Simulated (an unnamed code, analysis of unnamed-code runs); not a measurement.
# Migration in MgIn2S4 (Fd-3m): V_S hop (3.6 Å), charge +2

Wanted: path and barrier of a jump of S in MgIn2S4 (Fd-3m) at charge +2. The case: V_S hop (3.6 Å), in a cell of 112 host atoms with 1 S taken out.

Calculated with the unnamed code; plane-wave PAW DFT, PBEsol; nudged elastic band between two relaxed defect structures at fixed charge in a uniform background.

### 1. Set-up

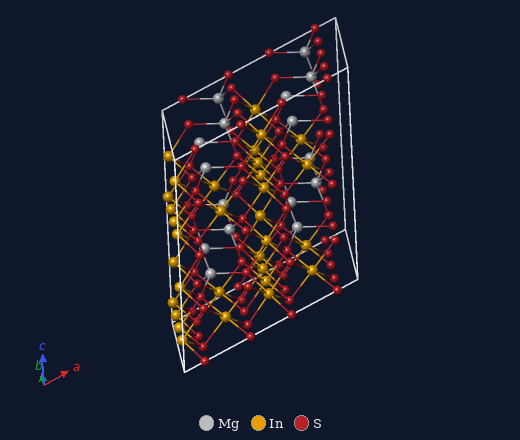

Start, viewed slightly off an axis; magnesium light grey, indium orange, sulfur red. Bonds to atoms that aren't drawn are left out. Some periodic images of atoms are drawn too.

The cell holds 111 atoms: 16 Mg, 32 In and 63 S. Its edges and angles: a = 15.214 Å, b = 15.214 Å, c = 15.214 Å, α = 60.0°, β = 60.0°, γ = 60.0°. It derives from MgIn2S4 (space group Fd-3m). Nearest the centre at fractional (0.559, 0.441, 0.441): S62 at 1.79 Å, In74 at 1.90 Å, In87 at 1.90 Å, S41 at 3.10 Å, S23 at 3.10 Å, In47 at 3.23 Å, In100 at 3.23 Å, S67 at 3.36 Å. The cell carries charge +2.

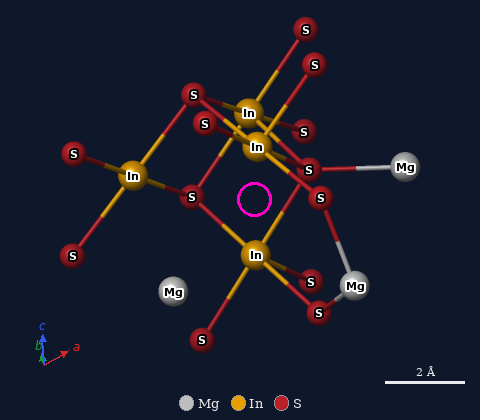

The atoms within 5 Å of the centre. A ring marks the middle of the ideal hop wherever no atom is near it. Bonds to atoms that aren't drawn are left out.

The cell's shortest repeat is 15.2 Å.

### 2. Relaxation of the start point, charge +2

A barrier is counted from a minimum, so both ends are relaxed first. Small random displacements break the symmetry of the ideal sites, so that the defect can distort if it gains by it. The charge of +2 is set by the electron count, and a uniform background keeps the cell neutral.

Input file qp2_c112k1s.start/input.yaml:

```yaml
crystal:
  lattice:
    - [0.0, 10.75817517, 10.75817517]
    - [10.75817517, 0.0, 10.75817517]
    - [10.75817517, 10.75817517, 0.0]
  atoms:
    - { symbol: Mg, position: [0.25, 0.25, 0.25] }
    - { symbol: Mg, position: [0.375, 0.375, 0.375] }
[... 4 atom lines left out ...]
    - { symbol: S, position: [0.17653937, 0.44115354, 0.44115354] }
[... 2 atom lines left out ...]
    - { symbol: S, position: [0.44115354, 0.44115354, 0.17653937] }
[... 2 atom lines left out ...]
    - { symbol: S, position: [0.44115354, 0.17653937, 0.44115354] }
    - { symbol: Mg, position: [0.25, 0.25, 0.75] }
    - { symbol: Mg, position: [0.375, 0.375, 0.875] }
[... 6 atom lines left out ...]
    - { symbol: S, position: [0.44846063, 0.18384646, 0.68384646] }
    - { symbol: S, position: [0.44115354, 0.44115354, 0.67653937] }
[... 1 atom line left out ...]
    - { symbol: S, position: [0.18384646, 0.44846063, 0.68384646] }
[... 2 atom lines left out ...]
    - { symbol: Mg, position: [0.25, 0.75, 0.25] }
    - { symbol: Mg, position: [0.375, 0.875, 0.375] }
[... 6 atom lines left out ...]
    - { symbol: S, position: [0.44846063, 0.68384646, 0.18384646] }
[... 3 atom lines left out ...]
    - { symbol: S, position: [0.18384646, 0.68384646, 0.44846063] }
    - { symbol: S, position: [0.44115354, 0.67653937, 0.44115354] }
[... 2 atom lines left out ...]
    - { symbol: In, position: [0.0625, 0.5625, 0.5625] }
[... 2 atom lines left out ...]
    - { symbol: In, position: [0.3125, 0.5625, 0.5625] }
[... 1 atom line left out ...]
    - { symbol: S, position: [0.18384646, 0.68384646, 0.68384646] }
    - { symbol: S, position: [0.44846063, 0.68384646, 0.68384646] }
[... 5 atom lines left out ...]
    - { symbol: Mg, position: [0.75, 0.25, 0.25] }
    - { symbol: Mg, position: [0.875, 0.375, 0.375] }
[... 4 atom lines left out ...]
    - { symbol: S, position: [0.67653937, 0.44115354, 0.44115354] }
    - { symbol: S, position: [0.68384646, 0.18384646, 0.18384646] }
    - { symbol: S, position: [0.94846063, 0.18384646, 0.18384646] }
    - { symbol: S, position: [0.94115354, 0.44115354, 0.17653937] }
    - { symbol: S, position: [0.94115354, 0.44115354, 0.44115354] }
    - { symbol: S, position: [0.68384646, 0.44846063, 0.18384646] }
    - { symbol: S, position: [0.68384646, 0.18384646, 0.44846063] }
    - { symbol: S, position: [0.94115354, 0.17653937, 0.44115354] }
    - { symbol: Mg, position: [0.75, 0.25, 0.75] }
[... 1 atom line left out ...]
    - { symbol: In, position: [0.5625, 0.0625, 0.5625] }
    - { symbol: In, position: [0.5625, 0.0625, 0.8125] }
    - { symbol: In, position: [0.5625, 0.3125, 0.5625] }
    - { symbol: In, position: [0.8125, 0.0625, 0.5625] }
[... 1 atom line left out ...]
    - { symbol: S, position: [0.68384646, 0.18384646, 0.68384646] }
[... 3 atom lines left out ...]
    - { symbol: S, position: [0.68384646, 0.44846063, 0.68384646] }
[... 2 atom lines left out ...]
    - { symbol: Mg, position: [0.75, 0.75, 0.25] }
[... 1 atom line left out ...]
    - { symbol: In, position: [0.5625, 0.5625, 0.0625] }
    - { symbol: In, position: [0.5625, 0.5625, 0.3125] }
    - { symbol: In, position: [0.5625, 0.8125, 0.0625] }
    - { symbol: In, position: [0.8125, 0.5625, 0.0625] }
[... 1 atom line left out ...]
    - { symbol: S, position: [0.68384646, 0.68384646, 0.18384646] }
[... 4 atom lines left out ...]
    - { symbol: S, position: [0.68384646, 0.68384646, 0.44846063] }
[... 3 atom lines left out ...]
    - { symbol: In, position: [0.5625, 0.5625, 0.5625] }
[... 8 atom lines left out ...]
    - { symbol: S, position: [0.68384646, 0.94846063, 0.68384646] }
    - { symbol: S, position: [0.68384646, 0.68384646, 0.94846063] }
    - { symbol: S, position: [0.94115354, 0.67653937, 0.94115354] }
total_charge: 2
basis:
  ecutwfc: 420
  xc_grid: 2
hamiltonian:
  xc: pbesol
kpoints:
  mp_grid: { grid: [1, 1, 1], shift: [0.25, 0.25, 0.25] }
scf:
  occupations: { method: fixed }
  max_iter: 100
output:
  forces: true
relax:
  f_tol: 0.02
  max_steps: 70
  random_displacement: { amplitude: 0.03, seed: 6863 }
```

Launch:

```console
> dft run input.yaml --threads 32 --pin off --max-ram 84787MiB --backend cuda --events-out ev --progress --plain --runs-dir out --max-vram 78GiB
```

Numbers of over 12 decimals in the logs are rounded to 6 here.

Log:

```text
[... repeated set-up lines and file paths are left out, and long positions are rounded to six places ...]
The last accepted step is kept in <dir> (removed where the run ends without a failure and the disk answers)
Engine: dft, aarch64-unknown-linux-gnu
Pseudopotentials: kind: paw
Pseudopotential: Mg, paw, valence charge 10, recommended cutoff 420 eV (normal), Mg.paw
Pseudopotential: In, paw, valence charge 13, recommended cutoff 420 eV (normal), In.paw
Pseudopotential: S, paw, valence charge 6, recommended cutoff 420 eV (normal), S.paw
Functional definition: PBEsol
  exchange = pbesol_x
  correlation = pbesol_c
[...]
Crystal: 111 atoms, lattice volume = 2490.267 Å³
Basis set: ecut = 420 eV, 48767 PW (Γ), exchange–correlation on 216×216×216 points (8 copies of the dense FFT grid, shifted against one another)
Bands: 587, of which v1, the nominal top of the filled ones, is band 476 counted from 1 (475 counted from 0)
Symmetry: 1 space group operations
k-points: 1
Non-local potential: Mg, projectors of the file, l = 0: 3, l = 1: 2, l = 2: 1
Non-local potential: In, projectors of the file, l = 0: 2, l = 1: 2, l = 2: 2, l = 3: 2
Non-local potential: S, projectors of the file, l = 0: 2, l = 1: 2, l = 2: 2
PAW form: soft (Blöchl's): semilocal exchange-correlation on the pseudo side does not see the compensation charge
PAW frozen core: Mg, regenerated for the run's functional, and the local potential with it (the file was generated under x = pbe(κ = 0.804, μ = 0.219515), c = pbe(β = 0.066725))
PAW frozen core: In, regenerated for the run's functional, and the local potential with it (the file was generated under x = pbe(κ = 0.804, μ = 0.219515), c = pbe(β = 0.066725))
PAW frozen core: S, regenerated for the run's functional, and the local potential with it (the file was generated under x = pbe(κ = 0.804, μ = 0.219515), c = pbe(β = 0.066725))
PAW one-centre angular grid: Mg, 110 points (default); XC on 64 Gauss nodes
PAW one-centre angular grid: In, 590 points (default); XC on 64 Gauss nodes
PAW one-centre angular grid: S, 110 points (default); XC on 64 Gauss nodes
Initial density: superposition of atomic densities (neutral atoms scaled as one to the charged cell's electrons: chi_scale 0, normalization atom), corrected by the library's trained network
Initial wavefunctions: pseudopotential atomic-orbital guess
[...]
Functional: x = pbesol(κ = 0.804, μ = 0.123457), c = pbesol(β = 0.046)
SCF iter   1: F=—  HF=-263258.638734 eV  |F-HF|=—  |Δ(HF+E_count)|=         —  Δρ=4.97e-3  dr2=2.04e0  ethr=1.77e-3  ⟨swp⟩=5.0  Hψ=1654  notcnv=0  defer=107
preconditioner: auto → Resta (q_TF=auto, 2.324 Å⁻¹)  ε∞=3.7  [insulator: Δε(μ)=1.001 eV  Ē_g=12.961 eV  n_scr=530 (ndim 8)  ℏωp=21.4 eV  f_vac=0.028  ε∞_Penn≈3.7]
SCF iter   2: F=—  HF=-263258.161682 eV  |F-HF|=—  |Δ(HF+E_count)|=   4.77e-1  Δρ=2.15e-3  dr2=3.09e-1  ethr=2.14e-4  ⟨swp⟩=3.0  Hψ=725  notcnv=0  defer=109
[...]
SCF iter   7: F=-263258.080726 eV  HF=-263258.080728 eV  |F-HF|=1.71e-6  |Δ(HF+E_count)|=   4.07e-5  Δρ=1.19e-5  dr2=7.22e-6  ethr=1.05e-9  ⟨swp⟩=4.0  Hψ=1731  notcnv=0
SCF 1 converged in 7 iterations: F = -263258.080726 eV  dr2 = 7.22e-6
  greatest PAW one-centre occupation: 1.000 electrons in one spin orbital (limit 2), on the Mg atom at site 13 (counted from 0), in its partial waves of l = 0
relax step   1: F+E_penalty+E_count = -263258.08072621 eV  Δ(F+E_penalty+E_count) = +0.000e0 eV  max|allowed force component| = 1.650e0 eV/Å  Δτ_max = 0.0000 Å  (7 SCF iters, dr2 threshold 1.00e-5 eV, accepted)
[... the SCF cycles and remarks between the steps are left out from here to the last step ...]
relax step   2: F+E_penalty+E_count = -263259.28592513 eV  Δ(F+E_penalty+E_count) = -1.205e0 eV  max|allowed force component| = 4.709e-1 eV/Å  Δτ_max = 0.1947 Å  (6 SCF iters, dr2 threshold 1.00e-4 eV, accepted)
relax step   3: F+E_penalty+E_count = -263259.57024045 eV  Δ(F+E_penalty+E_count) = -2.843e-1 eV  max|allowed force component| = 2.939e-1 eV/Å  Δτ_max = 0.1964 Å  (7 SCF iters, dr2 threshold 1.39e-5 eV, accepted)
relax step   4: F+E_penalty+E_count = -263259.68082992 eV  Δ(F+E_penalty+E_count) = -1.106e-1 eV  max|allowed force component| = 1.730e-1 eV/Å  Δτ_max = 0.1951 Å  (7 SCF iters, dr2 threshold 7.04e-6 eV, accepted)
relax step   5: F+E_penalty+E_count = -263259.72848551 eV  Δ(F+E_penalty+E_count) = -4.766e-2 eV  max|allowed force component| = 9.576e-2 eV/Å  Δτ_max = 0.1940 Å  (7 SCF iters, dr2 threshold 1.04e-5 eV, accepted)
relax step   6: F+E_penalty+E_count = -263259.75589163 eV  Δ(F+E_penalty+E_count) = -2.741e-2 eV  max|allowed force component| = 5.635e-2 eV/Å  Δτ_max = 0.1955 Å  (7 SCF iters, dr2 threshold 2.81e-6 eV, accepted)
relax step   7: F+E_penalty+E_count = -263259.77568029 eV  Δ(F+E_penalty+E_count) = -1.979e-2 eV  max|allowed force component| = 3.578e-2 eV/Å  Δτ_max = 0.1965 Å  (8 SCF iters, dr2 threshold 9.72e-7 eV, accepted)
relax step   8: F+E_penalty+E_count = -263259.79298458 eV  Δ(F+E_penalty+E_count) = -1.730e-2 eV  max|allowed force component| = 2.980e-2 eV/Å  Δτ_max = 0.1985 Å  (8 SCF iters, dr2 threshold 4.43e-7 eV, accepted)
relax step   9: F+E_penalty+E_count = -263259.80674172 eV  Δ(F+E_penalty+E_count) = -1.376e-2 eV  max|allowed force component| = 3.135e-2 eV/Å  Δτ_max = 0.1931 Å  (9 SCF iters, accepted)
relax step  10: F+E_penalty+E_count = -263259.80875753 eV  Δ(F+E_penalty+E_count) = -2.016e-3 eV  max|allowed force component| = 4.214e-2 eV/Å  Δτ_max = 0.1959 Å  (8 SCF iters, dr2 threshold 6.82e-7 eV, accepted)
relax step  11: F+E_penalty+E_count = -263259.81187351 eV  Δ(F+E_penalty+E_count) = -3.116e-3 eV  max|allowed force component| = 1.997e-2 eV/Å  Δτ_max = 0.0743 Å  (6 SCF iters, dr2 threshold 1.78e-6 eV, accepted)
[...]
relax step  12: F+E_penalty+E_count = -263259.81187371 eV  Δ(F+E_penalty+E_count) = -1.984e-7 eV  max|allowed force component| = 1.997e-2 eV/Å  Δτ_max = 0.0000 Å  (3 SCF iters, accepted)
[...]
- { symbol: S, position: [0.184687, 0.681138, 0.951655] }
    - { symbol: S, position: [0.442637, 0.676857, 0.941664] }
    - { symbol: Mg, position: [0.747665, 0.250997, 0.250982] }
    - { symbol: Mg, position: [0.874644, 0.374664, 0.374637] }
    - { symbol: In, position: [0.560156, 0.064213, 0.064164] }
    - { symbol: In, position: [0.561745, 0.062107, 0.315337] }
    - { symbol: In, position: [0.561739, 0.315340, 0.062188] }
    - { symbol: In, position: [0.811919, 0.063355, 0.063326] }
    - { symbol: S, position: [0.670839, 0.441128, 0.441145] }
    - { symbol: S, position: [0.682062, 0.184896, 0.184916] }
    - { symbol: S, position: [0.946392, 0.183437, 0.183448] }
    - { symbol: S, position: [0.942208, 0.440212, 0.176185] }
    - { symbol: S, position: [0.938375, 0.441809, 0.441749] }
    - { symbol: S, position: [0.681157, 0.451204, 0.187429] }
    - { symbol: S, position: [0.681168, 0.187486, 0.451176] }
    - { symbol: S, position: [0.942224, 0.176212, 0.440228] }
    - { symbol: Mg, position: [0.753796, 0.251211, 0.753854] }
    - { symbol: Mg, position: [0.874838, 0.374260, 0.874906] }
    - { symbol: In, position: [0.564325, 0.061130, 0.564327] }
    - { symbol: In, position: [0.562819, 0.060355, 0.815586] }
    - { symbol: In, position: [0.576823, 0.299962, 0.576928] }
    - { symbol: In, position: [0.815524, 0.060456, 0.562793] }
    - { symbol: S, position: [0.676781, 0.442707, 0.941720] }
    - { symbol: S, position: [0.691757, 0.176876, 0.691782] }
    - { symbol: S, position: [0.951603, 0.184733, 0.681164] }
    - { symbol: S, position: [0.941619, 0.442683, 0.676838] }
    - { symbol: S, position: [0.940263, 0.441760, 0.940270] }
    - { symbol: S, position: [0.683777, 0.448720, 0.683788] }
    - { symbol: S, position: [0.681077, 0.184787, 0.951633] }
    - { symbol: S, position: [0.940656, 0.176593, 0.940738] }
    - { symbol: Mg, position: [0.753776, 0.753843, 0.251244] }
    - { symbol: Mg, position: [0.874813, 0.874909, 0.374275] }
    - { symbol: In, position: [0.564263, 0.564434, 0.061083] }
    - { symbol: In, position: [0.576879, 0.576876, 0.299956] }
    - { symbol: In, position: [0.562786, 0.815584, 0.060457] }
    - { symbol: In, position: [0.815522, 0.562837, 0.060384] }
    - { symbol: S, position: [0.676772, 0.941718, 0.442691] }
    - { symbol: S, position: [0.691742, 0.691785, 0.176904] }
    - { symbol: S, position: [0.951569, 0.681160, 0.184780] }
    - { symbol: S, position: [0.940642, 0.940696, 0.176604] }
    - { symbol: S, position: [0.940230, 0.940339, 0.441709] }
    - { symbol: S, position: [0.681110, 0.951619, 0.184731] }
    - { symbol: S, position: [0.683718, 0.683861, 0.448734] }
    - { symbol: S, position: [0.941655, 0.676859, 0.442698] }
    - { symbol: Mg, position: [0.750138, 0.750251, 0.750213] }
    - { symbol: Mg, position: [0.875510, 0.875595, 0.875611] }
    - { symbol: In, position: [0.563343, 0.563452, 0.563396] }
    - { symbol: In, position: [0.562863, 0.562841, 0.813045] }
    - { symbol: In, position: [0.562795, 0.813081, 0.562905] }
    - { symbol: In, position: [0.812979, 0.562924, 0.562825] }
    - { symbol: S, position: [0.676424, 0.942490, 0.942500] }
    - { symbol: S, position: [0.683957, 0.684032, 0.684022] }
    - { symbol: S, position: [0.949335, 0.684899, 0.684906] }
    - { symbol: S, position: [0.942378, 0.942458, 0.676512] }
    - { symbol: S, position: [0.941503, 0.941568, 0.941551] }
    - { symbol: S, position: [0.684865, 0.949423, 0.684859] }
    - { symbol: S, position: [0.684822, 0.684934, 0.949387] }
    - { symbol: S, position: [0.942401, 0.676514, 0.942492] }
```

Run time: 13 s. Hardware: 1 × NVIDIA GB200 with 32 threads of Arm Neoverse V2, shared host; peak memory 1.6 GiB; 44 s of CPU time.

Step by step:

| step | energy less that of the first step (eV) | largest force component (eV/Å) |
| --- | --- | --- |
| 1 | 0.0000 | 1.6497 |
| 2 | -1.2052 | 0.4709 |
| 3 | -1.4895 | 0.2939 |
| 4 | -1.6001 | 0.1730 |
| 5 | -1.6478 | 0.0958 |
| 6 | -1.6752 | 0.0563 |
| 7 | -1.6950 | 0.0358 |
| 8 | -1.7123 | 0.0298 |
| 9 | -1.7260 | 0.0313 |
| 10 | -1.7280 | 0.0421 |
| 11 | -1.7311 | 0.0200 |
| 12 | -1.7311 | 0.0200 |

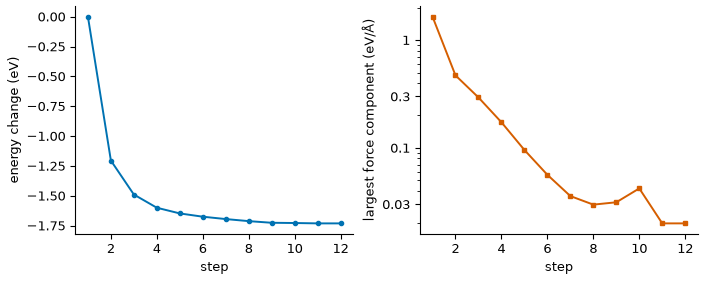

Energy and largest force along the relaxation.

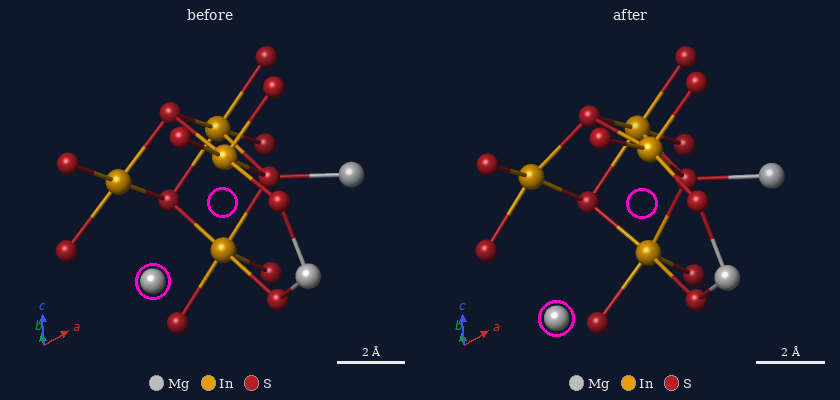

Before and after: the atoms that start within 5 Å of the centre. Mg2, which moves most, is ringed if it is among them. A ring with no atom in it marks the middle of the ideal hop. Bonds to atoms that aren't drawn are left out.

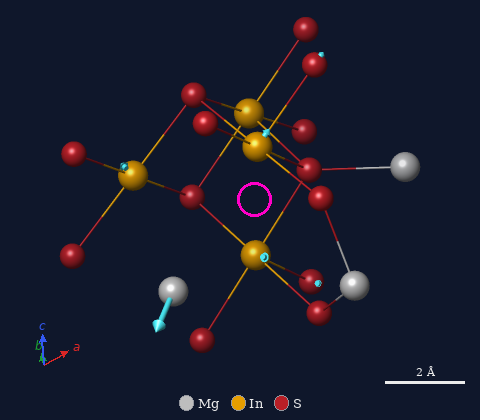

Displacements in the relaxation from the typed sites near the centre, scaled; the longest in the cell stands for 1.61 Å. A ring marks the middle of the ideal hop wherever no atom is near it. Bonds to atoms that aren't drawn are left out.

The atoms that moved most (Å, from the sites as typed, ahead of the random displacement):

| atom | dx | dy | dz | length |
| --- | --- | --- | --- | --- |
| Mg2 | -0.932 | -0.932 | -0.932 | 1.614 |
| In74 | 0.020 | 0.309 | 0.019 | 0.311 |
| In87 | 0.019 | 0.020 | 0.309 | 0.310 |
| In47 | 0.309 | 0.019 | 0.019 | 0.310 |
| Mg1 | -0.114 | -0.114 | -0.115 | 0.198 |
| S77 | 0.010 | 0.170 | 0.010 | 0.171 |
| S49 | 0.170 | 0.009 | 0.010 | 0.171 |
| S91 | 0.010 | 0.010 | 0.170 | 0.171 |

Neighbours of S62 at the end:

| atom | distance (Å) |
| --- | --- |
| Mg57 | 2.532 |
| In87 | 2.570 |
| In74 | 2.570 |
| In100 | 2.641 |
| S23 | 3.496 |
| S41 | 3.496 |
| S68 | 3.711 |
| S67 | 3.711 |

This step gave:

| Quantity | Value |
| --- | --- |
| free energy | -263259.8119 eV |
| r.m.s. move of the farther half of the atoms | 0.05332 Å |
| largest move from the ideal geometry of this structure, a common shift of the far atoms taken out | 1.618 Å |

The relaxation gained 1.731 eV and ended with a largest force component of 0.020 eV/Å.

[end of part 1 of 4]

[Logs are printed without paths, hosts, clocks, repeated set-up lines and the standing remarks that a program may print on its own settings, such as how far it seeks lower states.]

[Hosts, paths, dates, database ids (printed as entryN), source tags and the programs' standing remarks are cut or masked in the printed files.]
